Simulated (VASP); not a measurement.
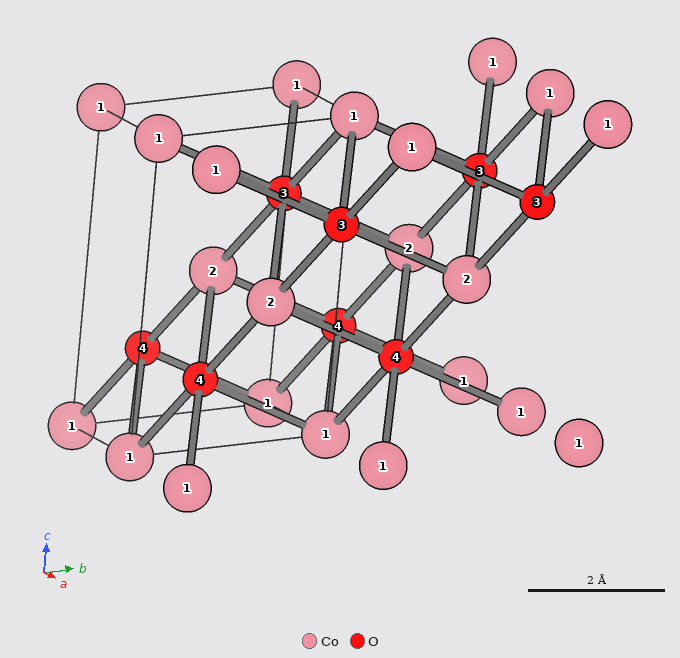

The input geometry (ball-and-stick view of the reduced cell, repeated 2 × 2 × 1, seen slightly off an axis; atoms are numbered from 1 in the order of the input). Near neighbours in the crystal (not all of them lie inside the picture): Co has 6 O at 2.13 Å; O has 6 Co at 2.13 Å.

## Geometry relaxation, with input and output: CoO (part 1 of 4)

The run: geometry relaxation of CoO (Fm-3m, 4 atoms in the cell). Method and program: Kohn-Sham DFT of a periodic cell, PBE, DFT+U, VASP PAW PBE potentials, recommended, spin-polarised (VASP 6.6.1).

The structure derives from an entry of the Crystallography Open Database.

**INCAR**
```
  PREC = Accurate
  ENCUT = 600
  EDIFF = 1E-6
  ISMEAR = 0
  SIGMA = 0.03
  LREAL = False
  LASPH = True
  NELM = 150
  ALGO = Normal
  ISIF = 3
  LWAVE = False
  LCHARG = False
  ISPIN = 2
  MAGMOM = 3 -3 0 0
  LORBIT = 11
  LMAXMIX = 4
  LDAU = True
  LDAUTYPE = 2
  LDAUL = 2 -1
  LDAUU = 3.3 0
  LDAUJ = 0 0
  LDAUPRINT = 1
  GGA = PE
  IBRION = 2
  NSW = 90
  EDIFFG = -0.01
  AMIX = 0.2
  BMIX = 1E-4
  AMIX_MAG = 0.8
  BMIX_MAG = 1E-4
```

**KPOINTS**
```
regular mesh
0
Gamma
  10 10 10
```

**POSCAR**
```
CoO
1.0
   -2.1315000000     -2.1315000000      4.2630000000
   -4.2630000000     -2.1315000000      2.1315000000
   -2.1315000000     -4.2630000000      2.1315000000
Co O
2 2
Direct
    0.0000000000      0.0000000000      0.0000000000
    0.5000000000      0.5000000000      0.5000000000
    0.2500000000      0.2500000000      0.2500000000
    0.7500000000      0.7500000000      0.7500000000
```

Run on 1 thread of Intel Xeon @ 2.90GHz (Ice Lake), 64 GiB of memory available, shared host.

Run as:
```bash
cat potpaw_PBE.64/Co/POTCAR potpaw_PBE.64/O/POTCAR > POTCAR
mpirun -np 1 vasp_std > vasp.out
```

**OSZICAR**
```
N       E                     dE             d eps       ncg     rms          rms(c)
DAV:   1     0.270830119365E+03    0.27083E+03   -0.16179E+04  8880   0.217E+03
DAV:   2     0.114096023406E+02   -0.25942E+03   -0.24457E+03  9038   0.413E+02
DAV:   3    -0.251210401530E+02   -0.36531E+02   -0.34888E+02 10533   0.175E+02
DAV:   4    -0.267261593341E+02   -0.16051E+01   -0.15717E+01 10385   0.374E+01
DAV:   5    -0.267799703621E+02   -0.53811E-01   -0.53602E-01 11540   0.643E+00    0.214E+01
DAV:   6    -0.224291092158E+02    0.43509E+01   -0.17998E+01 13572   0.688E+01    0.178E+01
DAV:   7    -0.225909830191E+02   -0.16187E+00   -0.40627E+00 12786   0.246E+01    0.144E+01
DAV:   8    -0.226482377580E+02   -0.57255E-01   -0.46515E-01 13842   0.180E+01    0.819E+00
DAV:   9    -0.226820872166E+02   -0.33849E-01   -0.40417E-01 15343   0.160E+01    0.222E+00
DAV:  10    -0.227558672594E+02   -0.73780E-01   -0.40622E-01 12870   0.807E+00    0.242E+00
DAV:  11    -0.226825504396E+02    0.73317E-01   -0.42387E-01 13387   0.334E+00    0.610E-01
DAV:  12    -0.226802174967E+02    0.23329E-02   -0.18876E-02 13353   0.979E-01    0.327E-01
DAV:  13    -0.226793783863E+02    0.83911E-03   -0.15522E-02 15534   0.766E-01    0.112E-01
DAV:  14    -0.226798995856E+02   -0.52120E-03   -0.40615E-03 14110   0.376E-01    0.673E-02
DAV:  15    -0.226800434757E+02   -0.14389E-03   -0.88437E-05 13148   0.188E-01    0.579E-02
DAV:  16    -0.226800268817E+02    0.16594E-04   -0.72524E-05 13249   0.160E-01    0.527E-02
DAV:  17    -0.226799737292E+02    0.53153E-04   -0.14932E-04 13355   0.823E-02    0.378E-02
DAV:  18    -0.226799499185E+02    0.23811E-04   -0.75774E-05  6091   0.447E-02    0.243E-02
DAV:  19    -0.226799388317E+02    0.11087E-04   -0.11072E-04 10541   0.457E-02    0.618E-03
DAV:  20    -0.226799394341E+02   -0.60236E-06   -0.19052E-05  5843   0.198E-02    0.307E-03
DAV:  21    -0.226799394170E+02    0.17029E-07   -0.21796E-06  5747   0.188E-02
   1 F= -.22679939E+02 E0= -.22678497E+02  d E =-.226799E+02  mag=     0.0000
       N       E                     dE             d eps       ncg     rms          rms(c)
DAV:   1    -0.231145423703E+02   -0.43460E+00   -0.13026E+01  9080   0.449E+01    0.475E+00
DAV:   2    -0.230304652787E+02    0.84077E-01   -0.88030E-01 10201   0.110E+01    0.466E+00
DAV:   3    -0.234565864738E+02   -0.42612E+00   -0.14089E+00 13618   0.943E+00    0.502E+00
DAV:   4    -0.236521119236E+02   -0.19553E+00   -0.11112E-01 13161   0.345E+00    0.466E+00
DAV:   5    -0.240912602630E+02   -0.43915E+00   -0.15749E+00 13899   0.228E+01    0.210E+00
DAV:   6    -0.242616595159E+02   -0.17040E+00   -0.16925E-01 13072   0.934E+00    0.942E-01
DAV:   7    -0.242529772408E+02    0.86823E-02   -0.25810E-02 12299   0.307E+00    0.860E-01
DAV:   8    -0.242865947716E+02   -0.33618E-01   -0.19092E-02 13810   0.335E+00    0.494E-01
DAV:   9    -0.242930124198E+02   -0.64176E-02   -0.24561E-02 13564   0.260E+00    0.304E-01
DAV:  10    -0.242979239210E+02   -0.49115E-02   -0.84725E-03 13214   0.261E+00    0.141E-01
DAV:  11    -0.242991143742E+02   -0.11905E-02   -0.85950E-04 12699   0.490E-01    0.638E-02
DAV:  12    -0.242991320877E+02   -0.17714E-04   -0.69996E-05 12071   0.196E-01    0.525E-02
DAV:  13    -0.242993731669E+02   -0.24108E-03   -0.22480E-04 13153   0.349E-01    0.181E-02
DAV:  14    -0.242993919872E+02   -0.18820E-04   -0.32665E-05 12382   0.129E-01    0.738E-03
DAV:  15    -0.242993929544E+02   -0.96723E-06   -0.71217E-06 12522   0.485E-02
   2 F= -.24299393E+02 E0= -.24299393E+02  d E =-.161945E+01  mag=     0.0000
       N       E                     dE             d eps       ncg     rms          rms(c)
DAV:   1    -0.244362847536E+02   -0.13689E+00   -0.34989E+00  9092   0.245E+01    0.235E+00
DAV:   2    -0.243859295086E+02    0.50355E-01   -0.11984E-01  9514   0.537E+00    0.164E+00
DAV:   3    -0.243538851539E+02    0.32044E-01   -0.75275E-02 11033   0.370E+00    0.947E-01
DAV:   4    -0.243481181749E+02    0.57670E-02   -0.87923E-03 12420   0.173E+00    0.562E-01
DAV:   5    -0.243459811771E+02    0.21370E-02   -0.21169E-03 12592   0.609E-01    0.174E-01
DAV:   6    -0.243458873417E+02    0.93835E-04   -0.60645E-04  9193   0.541E-01    0.520E-02
DAV:   7    -0.243458983165E+02   -0.10975E-04   -0.46169E-05 12323   0.107E-01    0.331E-02
DAV:   8    -0.243459032570E+02   -0.49405E-05   -0.20814E-05 13355   0.586E-02    0.212E-02
DAV:   9    -0.243459077461E+02   -0.44891E-05   -0.55488E-06  9285   0.345E-02    0.811E-03
DAV:  10    -0.243459080458E+02   -0.29965E-06   -0.28857E-06  7273   0.380E-02
   3 F= -.24345908E+02 E0= -.24345908E+02  d E =-.166597E+01  mag=    -0.0000
       N       E                     dE             d eps       ncg     rms          rms(c)
DAV:   1    -0.243684424561E+02   -0.22535E-01   -0.45457E-01  9014   0.882E+00    0.847E-01
DAV:   2    -0.243619096794E+02    0.65328E-02   -0.15831E-02  9484   0.192E+00    0.591E-01
DAV:   3    -0.243577471887E+02    0.41625E-02   -0.99999E-03 11123   0.137E+00    0.339E-01
DAV:   4    -0.243570158153E+02    0.73137E-03   -0.10610E-03 12622   0.608E-01    0.200E-01
DAV:   5    -0.243567402645E+02    0.27555E-03   -0.27519E-04 12504   0.219E-01    0.616E-02
DAV:   6    -0.243567285569E+02    0.11708E-04   -0.74807E-05  9239   0.189E-01    0.183E-02
DAV:   7    -0.243567299788E+02   -0.14219E-05   -0.53680E-06  9873   0.382E-02    0.117E-02
DAV:   8    -0.243567309339E+02   -0.95514E-06   -0.31584E-06  7793   0.247E-02
   4 F= -.24356731E+02 E0= -.24356731E+02  d E =-.167679E+01  mag=    -0.0000
       N       E                     dE             d eps       ncg     rms          rms(c)
DAV:   1    -0.243706944217E+02   -0.13964E-01   -0.28995E-01  8999   0.705E+00    0.678E-01
DAV:   2    -0.243665145846E+02    0.41798E-02   -0.10157E-02  9496   0.153E+00    0.471E-01
DAV:   3    -0.243638560188E+02    0.26586E-02   -0.64411E-03 11130   0.109E+00    0.270E-01
DAV:   4    -0.243633907539E+02    0.46526E-03   -0.66030E-04 12674   0.487E-01    0.159E-01
DAV:   5    -0.243632147949E+02    0.17596E-03   -0.17407E-04 12625   0.174E-01    0.500E-02
DAV:   6    -0.243632064971E+02    0.82978E-05   -0.50451E-05  9241   0.157E-01    0.149E-02
DAV:   7    -0.243632074215E+02   -0.92446E-06   -0.33932E-06  8387   0.329E-02
   5 F= -.24363207E+02 E0= -.24363207E+02  d E =-.168327E+01  mag=     0.0000
       N       E                     dE             d eps       ncg     rms          rms(c)
DAV:   1    -0.243675750970E+02   -0.43686E-02   -0.72385E-02  9002   0.351E+00    0.340E-01
DAV:   2    -0.243665293041E+02    0.10458E-02   -0.25136E-03  9496   0.754E-01    0.235E-01
DAV:   3    -0.243658638760E+02    0.66543E-03   -0.16371E-03 11300   0.548E-01    0.133E-01
DAV:   4    -0.243657503474E+02    0.11353E-03   -0.15572E-04 12728   0.240E-01    0.786E-02
DAV:   5    -0.243657066650E+02    0.43682E-04   -0.42243E-05 12834   0.855E-02    0.255E-02
DAV:   6    -0.243657042366E+02    0.24285E-05   -0.13514E-05  9192   0.816E-02    0.760E-03
DAV:   7    -0.243657044863E+02   -0.24977E-06   -0.70630E-07  4678   0.177E-02
   6 F= -.24365704E+02 E0= -.24365704E+02  d E =-.168577E+01  mag=    -0.0000
       N       E                     dE             d eps       ncg     rms          rms(c)
DAV:   1    -0.243672369137E+02   -0.15327E-02   -0.18063E-02  9002   0.176E+00    0.170E-01
DAV:   2    -0.243669754751E+02    0.26144E-03   -0.63087E-04  9493   0.378E-01    0.117E-01
DAV:   3    -0.243668094900E+02    0.16599E-03   -0.40591E-04 11302   0.274E-01    0.664E-02
DAV:   4    -0.243667808518E+02    0.28638E-04   -0.39659E-05 12730   0.120E-01    0.392E-02
DAV:   5    -0.243667698461E+02    0.11006E-04   -0.10598E-05 12021   0.428E-02    0.126E-02
DAV:   6    -0.243667692032E+02    0.64282E-06   -0.32309E-06  8114   0.398E-02
   7 F= -.24366769E+02 E0= -.24366769E+02  d E =-.168683E+01  mag=     0.0000
       N       E                     dE             d eps       ncg     rms          rms(c)
DAV:   1    -0.243673711474E+02   -0.60130E-03   -0.44586E-03  9011   0.869E-01    0.843E-02
DAV:   2    -0.243673070845E+02    0.64063E-04   -0.15466E-04  9520   0.189E-01    0.582E-02
DAV:   3    -0.243672661590E+02    0.40926E-04   -0.97520E-05 11411   0.136E-01    0.331E-02
DAV:   4    -0.243672588784E+02    0.72805E-05   -0.10026E-05 11810   0.594E-02    0.196E-02
DAV:   5    -0.243672560412E+02    0.28372E-05   -0.24463E-06  5983   0.224E-02    0.615E-03
DAV:   6    -0.243672559185E+02    0.12270E-06   -0.13255E-06  4714   0.231E-02
   8 F= -.24367256E+02 E0= -.24367256E+02  d E =-.168732E+01  mag=     0.0000
       N       E                     dE             d eps       ncg     rms          rms(c)
DAV:   1    -0.243675169738E+02   -0.26093E-03   -0.11089E-03  9008   0.433E-01    0.421E-02
DAV:   2    -0.243675008137E+02    0.16160E-04   -0.38626E-05  9514   0.945E-02    0.290E-02
DAV:   3    -0.243674905302E+02    0.10284E-04   -0.24495E-05 11438   0.684E-02    0.164E-02
DAV:   4    -0.243674886523E+02    0.18778E-05   -0.19813E-06  5255   0.297E-02    0.997E-03
DAV:   5    -0.243674879563E+02    0.69604E-06   -0.12445E-06  4687   0.144E-02
   9 F= -.24367488E+02 E0= -.24367488E+02  d E =-.168755E+01  mag=    -0.0000
       N       E                     dE             d eps       ncg     rms          rms(c)
DAV:   1    -0.243676081625E+02   -0.11951E-03   -0.28156E-04  9008   0.223E-01    0.208E-02
DAV:   2    -0.243676042575E+02    0.39050E-05   -0.96576E-06  9562   0.479E-02    0.143E-02
DAV:   3    -0.243676017684E+02    0.24891E-05   -0.55548E-06  8848   0.331E-02    0.825E-03
DAV:   4    -0.243676012663E+02    0.50216E-06   -0.56794E-07  4552   0.152E-02
  10 F= -.24367601E+02 E0= -.24367601E+02  d E =-.168766E+01  mag=     0.0000
       N       E                     dE             d eps       ncg     rms          rms(c)
DAV:   1    -0.243676587764E+02   -0.57008E-04   -0.68498E-05  8987   0.112E-01    0.110E-02
DAV:   2    -0.243676577923E+02    0.98415E-06   -0.18717E-06  5181   0.223E-02
  11 F= -.24367658E+02 E0= -.24367658E+02  d E =-.168772E+01  mag=     0.0000
       N       E                     dE             d eps       ncg     rms          rms(c)
DAV:   1    -0.243676860160E+02   -0.27240E-04   -0.13283E-05  9173   0.475E-02    0.888E-03
DAV:   2    -0.243676853369E+02    0.67910E-06   -0.69490E-07  4546   0.150E-02
  12 F= -.24367685E+02 E0= -.24367685E+02  d E =-.168775E+01  mag=    -0.0000
       N       E                     dE             d eps       ncg     rms          rms(c)
DAV:   1    -0.243676989040E+02   -0.12888E-04   -0.23623E-06  4908   0.186E-02    0.541E-03
DAV:   2    -0.243676987394E+02    0.16458E-06   -0.36235E-07  4492   0.107E-02
  13 F= -.24367699E+02 E0= -.24367699E+02  d E =-.168776E+01  mag=     0.0000
       N       E                     dE             d eps       ncg     rms          rms(c)
DAV:   1    -0.243677056286E+02   -0.67246E-05   -0.10004E-06  4465   0.141E-02    0.384E-03
DAV:   2    -0.243677055461E+02    0.82504E-07   -0.18783E-07  4480   0.803E-03
  14 F= -.24367706E+02 E0= -.24367706E+02  d E =-.168777E+01  mag=     0.0000
       N       E                     dE             d eps       ncg     rms          rms(c)
DAV:   1    -0.243677089785E+02   -0.33498E-05   -0.30794E-07  4477   0.778E-03    0.262E-03
DAV:   2    -0.243677089384E+02    0.40017E-07   -0.67781E-08  4462   0.470E-03
  15 F= -.24367709E+02 E0= -.24367709E+02  d E =-.168777E+01  mag=     0.0000
       N       E                     dE             d eps       ncg     rms          rms(c)
DAV:   1    -0.243677106446E+02   -0.16662E-05   -0.80385E-08  4462   0.393E-03    0.162E-03
DAV:   2    -0.243677106289E+02    0.15676E-07   -0.20037E-08  4426   0.244E-03
  16 F= -.24367711E+02 E0= -.24367711E+02  d E =-.168777E+01  mag=     0.0000
       N       E                     dE             d eps       ncg     rms          rms(c)
DAV:   1    -0.243677114825E+02   -0.83788E-06   -0.22654E-08  4426   0.200E-03    0.929E-04
DAV:   2    -0.243677114768E+02    0.56498E-08   -0.55876E-09  4426   0.122E-03
  17 F= -.24367711E+02 E0= -.24367711E+02  d E =-.168777E+01  mag=     0.0000
       N       E                     dE             d eps       ncg     rms          rms(c)
DAV:   1    -0.243677119048E+02   -0.42235E-06   -0.65735E-09  4426   0.107E-03    0.510E-04
DAV:   2    -0.243677119029E+02    0.19586E-08   -0.16844E-09  4426   0.622E-04
  18 F= -.24367712E+02 E0= -.24367712E+02  d E =-.168777E+01  mag=     0.0000
       N       E                     dE             d eps       ncg     rms          rms(c)
DAV:   1    -0.243677121176E+02   -0.21280E-06   -0.19699E-09  4426   0.597E-04    0.279E-04
DAV:   2    -0.243677121169E+02    0.70077E-09   -0.54770E-10  4426   0.340E-04
  19 F= -.24367712E+02 E0= -.24367712E+02  d E =-.168777E+01  mag=     0.0000
       N       E                     dE             d eps       ncg     rms          rms(c)
DAV:   1    -0.244006549247E+02   -0.32943E-01   -0.79668E-01  8994   0.136E+01    0.130E+00
DAV:   2    -0.243821637380E+02    0.18491E-01   -0.37779E-02  9086   0.301E+00    0.871E-01
DAV:   3    -0.243722059389E+02    0.99578E-02   -0.28943E-02 11356   0.230E+00    0.484E-01
DAV:   4    -0.243709558580E+02    0.12501E-02   -0.22354E-03 12546   0.897E-01    0.309E-01
DAV:   5    -0.243704281376E+02    0.52772E-03   -0.35609E-04 12940   0.246E-01    0.114E-01
DAV:   6    -0.243703661130E+02    0.62025E-04   -0.19327E-04  9218   0.289E-01    0.332E-02
DAV:   7    -0.243703689833E+02   -0.28704E-05   -0.86588E-06 10602   0.617E-02    0.164E-02
DAV:   8    -0.243703705830E+02   -0.15997E-05   -0.11610E-05 13126   0.382E-02    0.117E-02
DAV:   9    -0.243703708493E+02   -0.26628E-06   -0.14316E-06  4714   0.185E-02
  20 F= -.24370371E+02 E0= -.24370371E+02  d E =-.265873E-02  mag=     0.0000
       N       E                     dE             d eps       ncg     rms          rms(c)
DAV:   1    -0.243706537271E+02   -0.28314E-03   -0.66694E-03  9032   0.123E+00    0.120E-01
DAV:   2    -0.243704964664E+02    0.15726E-03   -0.31963E-04  9056   0.272E-01    0.792E-02
DAV:   3    -0.243704127190E+02    0.83747E-04   -0.25397E-04 11320   0.212E-01    0.433E-02
DAV:   4    -0.243704029744E+02    0.97446E-05   -0.17365E-05 12422   0.810E-02    0.278E-02
DAV:   5    -0.243703988723E+02    0.41022E-05   -0.21718E-06  5596   0.224E-02    0.107E-02
DAV:   6    -0.243703985097E+02    0.36261E-06   -0.33687E-06  7582   0.379E-02
  21 F= -.24370399E+02 E0= -.24370399E+02  d E =-.268639E-02  mag=    -0.0000
       N       E                     dE             d eps       ncg     rms          rms(c)
DAV:   1    -0.243704070493E+02   -0.81770E-05   -0.25366E-04  8996   0.241E-01    0.239E-02
DAV:   2    -0.243704012241E+02    0.58252E-05   -0.11845E-05  9092   0.548E-02    0.156E-02
DAV:   3    -0.243703981188E+02    0.31053E-05   -0.90984E-06 10194   0.415E-02    0.838E-03
DAV:   4    -0.243703977317E+02    0.38708E-06   -0.62866E-07  4474   0.159E-02
  22 F= -.24370398E+02 E0= -.24370398E+02  d E =-.268561E-02  mag=    -0.0000
       N       E                     dE             d eps       ncg     rms          rms(c)
DAV:   1    -0.243709870206E+02   -0.58890E-03   -0.26061E-02  8816   0.152E+00    0.150E-01
DAV:   2    -0.243709006875E+02    0.86333E-04   -0.34114E-04  9898   0.276E-01    0.117E-01
DAV:   3    -0.243707257735E+02    0.17491E-03   -0.99200E-05 12004   0.167E-01    0.438E-02
DAV:   4    -0.243707194045E+02    0.63690E-05   -0.24136E-05 12473   0.625E-02    0.157E-02
DAV:   5    -0.243707204022E+02   -0.99775E-06   -0.61463E-06  9782   0.441E-02
  23 F= -.24370720E+02 E0= -.24370720E+02  d E =-.322670E-03  mag=     0.0000
       N       E                     dE             d eps       ncg     rms          rms(c)
DAV:   1    -0.243713683291E+02   -0.64892E-03   -0.42303E-02  8816   0.193E+00    0.191E-01
DAV:   2    -0.243712263629E+02    0.14197E-03   -0.55780E-04  9926   0.353E-01    0.149E-01
DAV:   3    -0.243709445558E+02    0.28181E-03   -0.16165E-04 11814   0.207E-01    0.561E-02
DAV:   4    -0.243709332625E+02    0.11293E-04   -0.39746E-05 12405   0.802E-02    0.203E-02
DAV:   5    -0.243709348042E+02   -0.15417E-05   -0.10762E-05 11678   0.562E-02    0.767E-03
DAV:   6    -0.243709351091E+02   -0.30494E-06   -0.10305E-06  5156   0.191E-02
  24 F= -.24370935E+02 E0= -.24370935E+02  d E =-.537377E-03  mag=     0.0000
```

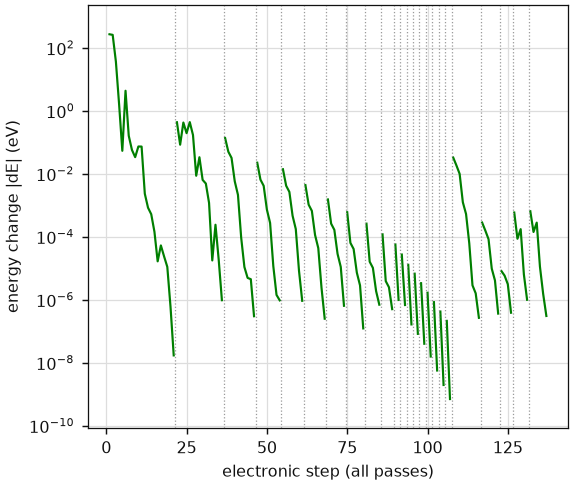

Convergence of the self-consistent field: energy change |dE| against the electronic step. Each stretch between dotted lines is the SCF of one geometry step of a relaxation. The 24 ionic steps take 2 to 21 electronic steps each. The density is held fixed in the first few steps, and dE rises again when its update begins.

Timing: the PBE+U cell relaxation behind this (4 atoms in its input) needed 49 min of wall time on one MPI rank of Intel Xeon Platinum 8375C (Ice Lake). The machine was shared, so the time is rough.
